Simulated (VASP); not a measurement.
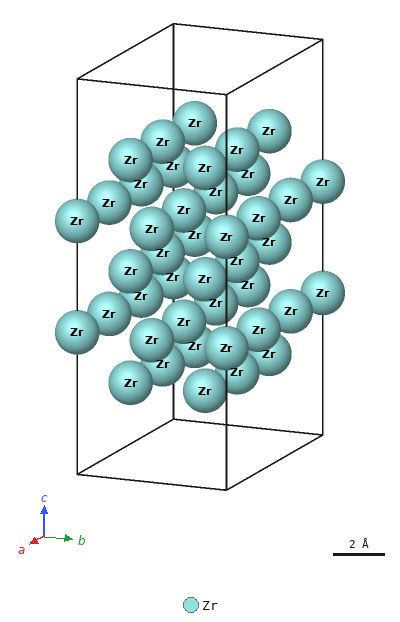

**Figure 1.** The structure as given in the input (spheres-only view of the 3 × 2 repeat of the cell, with the vacuum cut short, seen slightly off an axis).

## Zr: single-point calculation

System: Zr (slab, 5 atoms in the cell).
Method: Kohn-Sham DFT of a periodic cell, PBE, VASP PAW PBE potentials, recommended, no spin polarisation (VASP 6.6.1).

The structure derives from an entry of the Crystallography Open Database. It belongs to a series of runs on one base structure; here: scf = ALGO=Normal IMIX=4 AMIX=0.05 BMIX=1.0 MAXMIX=-45 NELMDL=-5 EDIFF=1e-06 NELM=100 empty=6; the (1 0 0) slab of Zr, cut from the database cell, not relaxed.

**INCAR**
```
SYSTEM = Zr
  PREC = Accurate
  ENCUT = 520
  EDIFF = 1E-6
  ISMEAR = 0
  SIGMA = 0.05
  LREAL = .FALSE.
  LASPH = .TRUE.
  NELM = 100
  ALGO = Normal
  ISIF = 2
  LWAVE = .FALSE.
  LCHARG = .FALSE.
  LDIPOL = .TRUE.
  IDIPOL = 3
  DIPOL = 0.5 0.5 0.500
  GGA = PE
  IMIX = 4
  AMIX = 0.05
  BMIX = 1.0
  MAXMIX = -45
  NELMDL = -5
  NBANDS = 36
```

**KPOINTS**
```
regular mesh
0
G
  5 5 1
  0 0 0
```

**POSCAR**
```
Zr
1.0
    3.1890515832      0.0000000000      0.0000000000
    0.0000000000      3.1890515832      0.0000000000
    0.0000000000      0.0000000000     24.0200000000
Zr
5
Direct
    0.5000000000      0.5000000000      0.3122398002
    0.0000000000      0.0000000000      0.4061199001
    0.5000000000      0.5000000000      0.5000000000
    0.0000000000      0.0000000000      0.5938800999
    0.5000000000      0.5000000000      0.6877601998
```

Run on 1 thread of Intel Xeon (Granite Rapids), 96 GiB of memory available, shared host.

Launch command:
```bash
cat potpaw_PBE.64/Zr_sv/POTCAR > POTCAR
mpirun -np 1 vasp_std > vasp.out
```

**OSZICAR**
```
N       E                     dE             d eps       ncg     rms          rms(c)
DAV:   1     0.669752321600E+03    0.66975E+03   -0.31533E+04   480   0.151E+03
DAV:   2     0.155270390928E+02   -0.65423E+03   -0.64571E+03   524   0.456E+02
DAV:   3    -0.385450105574E+02   -0.54072E+02   -0.53306E+02   740   0.937E+01
DAV:   4    -0.447548081640E+02   -0.62098E+01   -0.61755E+01   712   0.317E+01
DAV:   5    -0.452523729164E+02   -0.49756E+00   -0.49679E+00   664   0.717E+00    0.228E+01
DAV:   6    -0.431873043885E+02    0.20651E+01   -0.20210E+01   628   0.138E+01    0.192E+01
DAV:   7    -0.425565966123E+02    0.63071E+00   -0.13185E+01   592   0.775E+00    0.192E+01
DAV:   8    -0.434846985609E+02   -0.92810E+00   -0.35186E+01   596   0.195E+01    0.621E+00
DAV:   9    -0.412611829823E+02    0.22235E+01   -0.10732E+01   592   0.864E+00    0.414E+00
DAV:  10    -0.408075954595E+02    0.45359E+00   -0.71989E+00   580   0.753E+00    0.361E+00
DAV:  11    -0.406833168297E+02    0.12428E+00   -0.21012E+00   608   0.461E+00    0.248E+00
DAV:  12    -0.406677928094E+02    0.15524E-01   -0.84794E-02   584   0.109E+00    0.241E+00
DAV:  13    -0.406256862941E+02    0.42107E-01   -0.18863E-01   560   0.214E+00    0.244E+00
DAV:  14    -0.406486888460E+02   -0.23003E-01   -0.23138E-01   544   0.338E+00    0.105E+00
DAV:  15    -0.406214046793E+02    0.27284E-01   -0.12660E-01   532   0.201E+00    0.703E-01
DAV:  16    -0.406184944032E+02    0.29103E-02   -0.50534E-02   712   0.897E-01    0.480E-01
DAV:  17    -0.406180485876E+02    0.44582E-03   -0.12565E-02   560   0.620E-01    0.173E-01
DAV:  18    -0.406201209847E+02   -0.20724E-02   -0.97241E-03   584   0.353E-01    0.221E-01
DAV:  19    -0.406197036315E+02    0.41735E-03   -0.93123E-04   572   0.164E-01    0.180E-01
DAV:  20    -0.406185463315E+02    0.11573E-02   -0.31054E-03   664   0.217E-01    0.104E-01
DAV:  21    -0.406181278646E+02    0.41847E-03   -0.10126E-03   608   0.879E-02    0.733E-02
DAV:  22    -0.406180570365E+02    0.70828E-04   -0.35187E-04   664   0.567E-02    0.578E-02
DAV:  23    -0.406180197215E+02    0.37315E-04   -0.85029E-05   632   0.519E-02    0.376E-02
DAV:  24    -0.406180186464E+02    0.10751E-05   -0.29152E-04   624   0.967E-02    0.231E-02
DAV:  25    -0.406180190521E+02   -0.40576E-06   -0.26188E-05   600   0.258E-02    0.191E-02
DAV:  26    -0.406180102221E+02    0.88300E-05   -0.17962E-05   504   0.147E-02    0.975E-03
DAV:  27    -0.406180092012E+02    0.10209E-05   -0.79088E-06   480   0.132E-02    0.427E-03
DAV:  28    -0.406180093136E+02   -0.11240E-06   -0.89155E-07   288   0.517E-03
   1 F= -.40618009E+02 E0= -.40613306E+02  d E =-.940681E-02
```

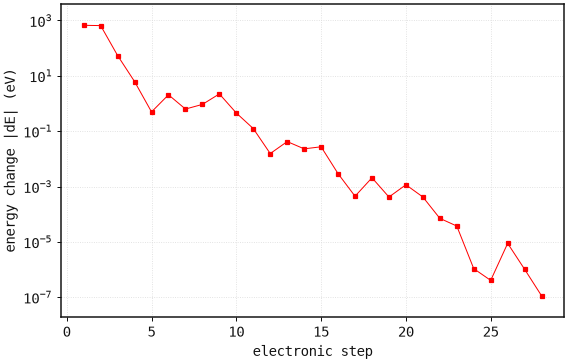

**Figure 2.** Convergence of the self-consistent field: energy change |dE| against the electronic step. It takes 28 electronic steps. The density is held fixed in the first few steps, and dE rises again when its update begins.

**Parts of OUTCAR**
```
SYSTEM = Zr
   PREC = Accurate
   ENCUT = 520
   EDIFF = 1E-6
   ISMEAR = 0
   LREAL = .FALSE.
   LASPH = .TRUE.
   NELM = 100
   ISIF = 2
   GGA = PE
   IMIX = 4
   AMIX = 0.05
   NELMDL = -5

 Found      6 irreducible k-points:

 Following reciprocal coordinates:
            Coordinates               Weight
  0.000000  0.000000  0.000000      1.000000
  0.200000  0.000000  0.000000      4.000000
  0.400000  0.000000  0.000000      4.000000
  0.200000  0.200000  0.000000      4.000000
  0.400000  0.200000  0.000000      8.000000
  0.400000  0.400000  0.000000      4.000000
   k-points           NKPTS =      6   k-points in BZ     NKDIM =      6   number of bands    NBANDS=     36
   number of dos      NEDOS =    301   number of ions     NIONS =      5
   total plane-waves  NPLWV = 103680
   dimension x,y,z NGX =    24 NGY =   24 NGZ =  180
   dimension x,y,z NGXF=    48 NGYF=   48 NGZF=  360
   ions per type =               5
   NGX,Y,Z   is equivalent  to a cutoff of  12.51, 12.51, 12.46 a.u.
   NGXF,Y,Z  is equivalent  to a cutoff of  25.02, 25.02, 24.92 a.u.
 SYSTEM =  Zr
   PREC   = accura    normal or accurate (medium, high low for compatibility)
   ISTART =      0    job   : 0-new  1-cont  2-samecut
   ICHARG =      2    charge: 1-file 2-atom 10-const
   ISPIN  =      1    spin polarized calculation?
   LNONCOLLINEAR =      F non collinear calculations
   LSORBIT =      F    spin-orbit coupling
   LASPH  =      T    aspherical Exc in radial PAW
   ENCUT  =  520.0 eV  38.22 Ry    6.18 a.u.   5.93  5.93 44.66*2*pi/ulx,y,z
   NELM   =    100;   NELMIN=  2; NELMDL= -5     # of ELM steps
   EDIFF  = 0.1E-05   stopping-criterion for ELM
   LREAL  =      F    real-space projection
   EDIFFG = 0.1E-04   stopping-criterion for IOM
   NSW    =      0    number of steps for IOM
   IBRION =     -1    ionic relax: 0-MD 1-quasi-New 2-CG
   NFREE  =      0    steps in history (QN), initial steepest desc. (CG)
   ISIF   =      2    stress and relaxation
   ISYM   =      2    0-nonsym 1-usesym 2-fastsym
   POTIM  = 0.5000    time-step for ionic-motion
   TEBEG  =    0.0;   TEEND  =   0.0 temperature during run
   PSTRESS=    0.0 pullay stress
   NELECT =      60.0000    total number of electrons
   NUPDOWN=      -1.0000    fix difference up-down
   EMIN   =  10.00;   EMAX   =-10.00  energy-range for DOS
   EFERMI =   0.00;   METHOD = LEGACY
   ISMEAR =     0;   SIGMA  =   0.05  broadening in eV -4-tet -1-fermi 0-gaus
   EFERMI_NEDOS =   21; number of points for ismear=-14 and -15
   IALGO  =     38    algorithm
   IMIX   =      4    mixing-type and parameters
     AMIX     =   0.05;   BMIX     =  1.00
     AMIX_MAG =   0.20;   BMIX_MAG =  1.00
  volume/ion in A,a.u.               =      48.86       329.70
  Fermi-wavevector in a.u.,A,eV,Ry     =   1.025242  1.937427 14.301382  1.051122
  Thomas-Fermi vector in A             =   2.159072
   LORBIT       =      0    0 simple, 1 ext, 2 COOP (PROOUT), +10 PAW based schemes
   GGA     = PE    functional components
   LHFCALC =     F    Hartree Fock is set to
   AEXX    =    0.0000 exact exchange contribution
   IVDW    =     0    specifies the selected vdW correction
   LEPSILON=     F    determine dielectric tensor
   LRPA    =     F    only Hartree local field effects (RPA)
 non-spin polarized calculation
 Gauss-broadening in eV      SIGMA  =   0.05
  energy-cutoff  :      520.00
  volume of cell :      244.28
 maximum number of plane-waves:      6634
 NGX is ok and might be reduce to    24
   NGX = 11   NGY = 11   NGZ = 89

 dipolmoment           0.000000      0.000000      0.000000 electrons x Angstroem

 number of electron      60.0000000 magnetization

 dipolmoment           0.000000      0.000000     -0.000000 electrons x Angstroem

 Free energy of the ion-electron system (eV)
  ---------------------------------------------------
  ext. energy  EPLUGINS =         0.00000000
  ---------------------------------------------------
  free energy    TOTEN  =       -40.61800931 eV

  energy without entropy =      -40.60860250  energy(sigma->0) =      -40.61330591

 E-fermi :   2.3767     XC(G=0):  -6.1394     alpha+bet : -7.5952

 val. band max:        2.3367152417   @ k =   0.4000   0.0000   0.0000
 cond. band min:       2.3797002221   @ k =   0.0000   0.0000   0.0000
 fundamental gap:      0.0429849804
 Fermi energy:         2.3766882347

 k-point     1 :       0.0000    0.0000    0.0000
  band No.  band energies     occupation
      1     -46.5979      2.00000
      2     -46.5977      2.00000
      3     -46.2742      2.00000
      4     -46.2195      2.00000
      5     -46.1306      2.00000
      6     -24.8367      2.00000
      7     -24.8032      2.00000
      8     -24.5086      2.00000
      9     -24.3266      2.00000
     10     -24.3266      2.00000
     11     -24.3236      2.00000
     12     -24.3236      2.00000
     13     -24.1772      2.00000
     14     -24.0885      2.00000
     15     -24.0885      2.00000
     16     -23.9783      2.00000
     17     -23.9783      2.00000
     18     -23.8996      2.00000
     19     -23.8437      2.00000
     20     -23.8437      2.00000
     21      -2.8694      2.00000
     22      -2.0085      2.00000
     23      -1.0273      2.00000
     24      -0.5138      2.00000
     25      -0.4388      2.00000
     26       0.3075      2.00000
     27       0.7617      2.00000
     28       1.4333      2.00000
     29       2.2678      1.99792
     30       2.3797      0.93211
     31       2.4723      0.00683
     32       3.0494      0.00000
     33       3.5522      0.00000
     34       3.5522      0.00000
     35       3.9822      0.00000
     36       4.1153      0.00000

 k-point     2 :       0.2000    0.0000    0.0000
  band No.  band energies     occupation
      1     -46.5789      2.00000
      2     -46.5788      2.00000
      3     -46.2458      2.00000
      4     -46.2042      2.00000
      5     -46.1267      2.00000
      6     -24.7874      2.00000
      7     -24.7864      2.00000
      8     -24.6105      2.00000
      9     -24.5420      2.00000
     10     -24.4367      2.00000
     11     -24.3209      2.00000
     12     -24.3015      2.00000
     13     -24.3001      2.00000
     14     -24.1654      2.00000
     15     -24.1349      2.00000
     16     -24.0552      2.00000
     17     -23.9688      2.00000
     18     -23.9514      2.00000
     19     -23.8946      2.00000
     20     -23.8529      2.00000
     21      -2.0876      2.00000
     22      -1.3366      2.00000
     23      -0.4737      2.00000
     24       0.0949      2.00000
     25       0.1045      2.00000
     26       0.8782      2.00000
     27       1.3060      2.00000
     28       1.8343      2.00000
     29       2.1978      2.00000
     30       2.4163      0.26230
     31       2.4428      0.06163
     32       3.1357      0.00000
     33       3.2426      0.00000
     34       3.3863      0.00000
     35       3.5529      0.00000
     36       3.7671      0.00000

 k-point     3 :       0.4000    0.0000    0.0000
  band No.  band energies     occupation
      1     -46.5481      2.00000
      2     -46.5481      2.00000
      3     -46.1895      2.00000
      4     -46.1794      2.00000
      5     -46.1304      2.00000
      6     -24.8593      2.00000
      7     -24.8439      2.00000
      8     -24.8231      2.00000
      9     -24.7886      2.00000
     10     -24.5820      2.00000
     11     -24.5261      2.00000
     12     -24.3681      2.00000
     13     -24.2610      2.00000
     14     -24.2610      2.00000
     15     -24.1675      2.00000
     16     -23.9907      2.00000
     17     -23.9870      2.00000
     18     -23.9786      2.00000
     19     -23.9543      2.00000
     20     -23.8901      2.00000
     21      -0.5649      2.00000
     22      -0.4643      2.00000
     23      -0.0560      2.00000
     24       0.3871      2.00000
     25       0.8110      2.00000
     26       1.6975      2.00000
     27       2.0116      2.00000
     28       2.2883      1.98761
     29       2.3367      1.74178
     30       2.5336      0.00001
     31       2.8717      0.00000
     32       3.0087      0.00000
     33       3.1019      0.00000
     34       3.2499      0.00000
     35       3.2618      0.00000
     36       3.4868      0.00000

 k-point     4 :       0.2000    0.2000    0.0000
  band No.  band energies     occupation
      1     -46.5609      2.00000
      2     -46.5608      2.00000
      3     -46.2197      2.00000
      4     -46.1884      2.00000
      5     -46.1200      2.00000
      6     -24.7557      2.00000
      7     -24.7495      2.00000
      8     -24.5748      2.00000
      9     -24.5316      2.00000
     10     -24.5034      2.00000
     11     -24.4968      2.00000
     12     -24.4376      2.00000
     13     -24.3083      2.00000
     14     -24.2734      2.00000
     15     -24.1462      2.00000
     16     -24.1341      2.00000
     17     -24.1045      2.00000
     18     -23.9781      2.00000
     19     -23.9442      2.00000
     20     -23.9093      2.00000
     21      -1.3795      2.00000
     22      -0.6446      2.00000
     23       0.2246      2.00000
     24       0.6526      2.00000
     25       0.8460      2.00000
     26       1.4325      2.00000
     27       1.6506      2.00000
     28       1.8730      2.00000
     29       1.9316      2.00000
     30       2.0224      2.00000
     31       2.2559      1.99937
     32       2.6117      0.00000
     33       2.7251      0.00000
     34       3.2428      0.00000
     35       3.2528      0.00000
     36       3.5839      0.00000

 k-point     5 :       0.4000    0.2000    0.0000
  band No.  band energies     occupation
      1     -46.5315      2.00000
      2     -46.5315      2.00000
      3     -46.1698      2.00000
      4     -46.1627      2.00000
      5     -46.1164      2.00000
      6     -24.8119      2.00000
      7     -24.8053      2.00000
      8     -24.7679      2.00000
      9     -24.7464      2.00000
     10     -24.5766      2.00000
     11     -24.5159      2.00000
     12     -24.4810      2.00000
     13     -24.4298      2.00000
     14     -24.3662      2.00000
     15     -24.1825      2.00000
     16     -24.1380      2.00000
     17     -24.1114      2.00000
     18     -24.0386      2.00000
     19     -24.0147      2.00000
     20     -23.9978      2.00000
     21      -0.0991      2.00000
     22       0.2098      2.00000
     23       0.5266      2.00000
     24       0.8868      2.00000
     25       0.9440      2.00000
     26       1.4563      2.00000
     27       1.4853      2.00000
     28       1.6545      2.00000
     29       1.7326      2.00000
     30       2.0597      2.00000
     31       2.4337      0.10656
     32       2.7100      0.00000
     33       2.7944      0.00000
     34       3.3731      0.00000
     35       3.3763      0.00000
     36       3.5964      0.00000

 k-point     6 :       0.4000    0.4000    0.0000
  band No.  band energies     occupation
      1     -46.5044      2.00000
      2     -46.5044      2.00000
      3     -46.1369      2.00000
      4     -46.1355      2.00000
      5     -46.0944      2.00000
      6     -24.7861      2.00000
      7     -24.7851      2.00000
      8     -24.7817      2.00000
      9     -24.7693      2.00000
     10     -24.6364      2.00000
     11     -24.6259      2.00000
     12     -24.5544      2.00000
     13     -24.5542      2.00000
     14     -24.4191      2.00000
     15     -24.3746      2.00000
     16     -24.2438      2.00000
     17     -24.1884      2.00000
     18     -24.1519      2.00000
     19     -24.1047      2.00000
     20     -24.0891      2.00000
     21      -0.2170      2.00000
     22      -0.0513      2.00000
     23       0.4552      2.00000
     24       0.4961      2.00000
     25       0.5932      2.00000
     26       0.7545      2.00000
     27       0.9851      2.00000
     28       1.1662      2.00000
     29       1.2686      2.00000
     30       1.9388      2.00000
     31       2.2266      1.99998
     32       2.9813      0.00000
     33       3.4070      0.00000
     34       4.4231      0.00000
     35       4.6177      0.00000
     36       4.8970      0.00000

------------------------ aborting loop because EDIFF is reached ----------------------------------------

 vacuum level on the upper side and lower side of the slab       (xc-potential included)        -0.120        -0.120

  FORCE on cell =-STRESS in cart. coord.  units (eV):
  Direction    XX          YY          ZZ          XY          YZ          ZX
  --------------------------------------------------------------------------------------
  -------------------------------------------------------------------------------------
  Total       -3.2931551     -3.2931551     -1.4685097      0.0000000     -0.0000000      0.0000000
  in kB      -21.5986533    -21.5986533     -9.6314420      0.0000000     -0.0000000      0.0000000
  external PRESSURE =     -17.6095829 kB  Pullay stress =       0.0000000 kB

 VOLUME and BASIS-vectors are now :
 -----------------------------------------------------------------------------
  energy-cutoff  :      520.00
  volume of cell :      244.28
      direct lattice vectors                 reciprocal lattice vectors
     3.189051583  0.000000000  0.000000000     0.313572852  0.000000000  0.000000000
     0.000000000  3.189051583  0.000000000     0.000000000  0.313572852  0.000000000
     0.000000000  0.000000000 24.020000000     0.000000000  0.000000000  0.041631973

 POSITION                                       TOTAL-FORCE (eV/Angst)
 -----------------------------------------------------------------------------------
      1.59453      1.59453      7.50000        -0.000000     -0.000000      0.511271
      0.00000      0.00000      9.75500         0.000000      0.000000     -0.706427
      1.59453      1.59453     12.01000         0.000000     -0.000000      0.000000
      0.00000      0.00000     14.26500        -0.000000      0.000000      0.706427
      1.59453      1.59453     16.52000         0.000000     -0.000000     -0.511271
 -----------------------------------------------------------------------------------
    total drift:                                0.000000     -0.000000     -0.000000

  FREE ENERGIE OF THE ION-ELECTRON SYSTEM (eV)
  ---------------------------------------------------
  free  energy   TOTEN  =       -40.6180093136 eV

  energy  without entropy=      -40.6086025032  energy(sigma->0) =      -40.61330591

 vacuum level on the upper side and lower side of the slab         6.027         6.027
```

**CONTCAR**
```
Zr
   1.00000000000000
     3.1890515831999999    0.0000000000000000    0.0000000000000000
     0.0000000000000000    3.1890515831999999    0.0000000000000000
     0.0000000000000000    0.0000000000000000   24.0199999999999996
  Zr
     5
Direct
     0.5000000000000000    0.5000000000000000    0.3122398001999969
     0.0000000000000000    0.0000000000000000    0.4061199001000020
     0.5000000000000000    0.5000000000000000    0.5000000000000000
     0.0000000000000000    0.0000000000000000    0.5938800998999980
     0.5000000000000000    0.5000000000000000    0.6877601998000031

  0.00000000E+00  0.00000000E+00  0.00000000E+00
  0.00000000E+00  0.00000000E+00  0.00000000E+00
  0.00000000E+00  0.00000000E+00  0.00000000E+00
  0.00000000E+00  0.00000000E+00  0.00000000E+00
  0.00000000E+00  0.00000000E+00  0.00000000E+00
```

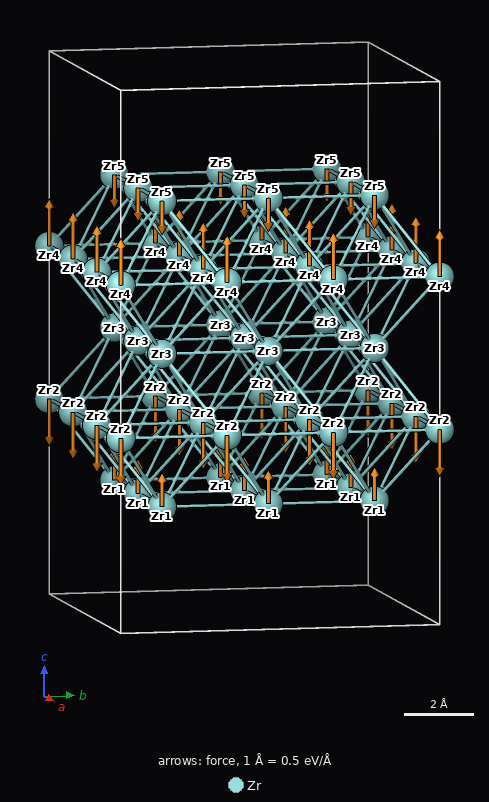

**Figure 3.** Forces on the atoms as orange arrows (ball-and-stick view of the 3 × 3 repeat of the cell, with the vacuum cut short, seen slightly off an axis; atoms are numbered from 1 in the order of the input). The largest act on Zr2, Zr4 (0.71 eV/Å); Zr1, Zr5 (0.51 eV/Å). The geometry is not a stationary point of this energy.

**Results in brief**

| quantity | value |
| --- | --- |
| outcome | converged |
| electrons treated | 60 |
| free energy | −40.6180 eV |
| Fermi energy | 2.377 eV |
| gap on the k-point mesh | none (metallic) |
| largest force (length of the vector) | 0.706 eV/Å |
| wall time | 65 s |
| peak memory | 0.31 GiB |
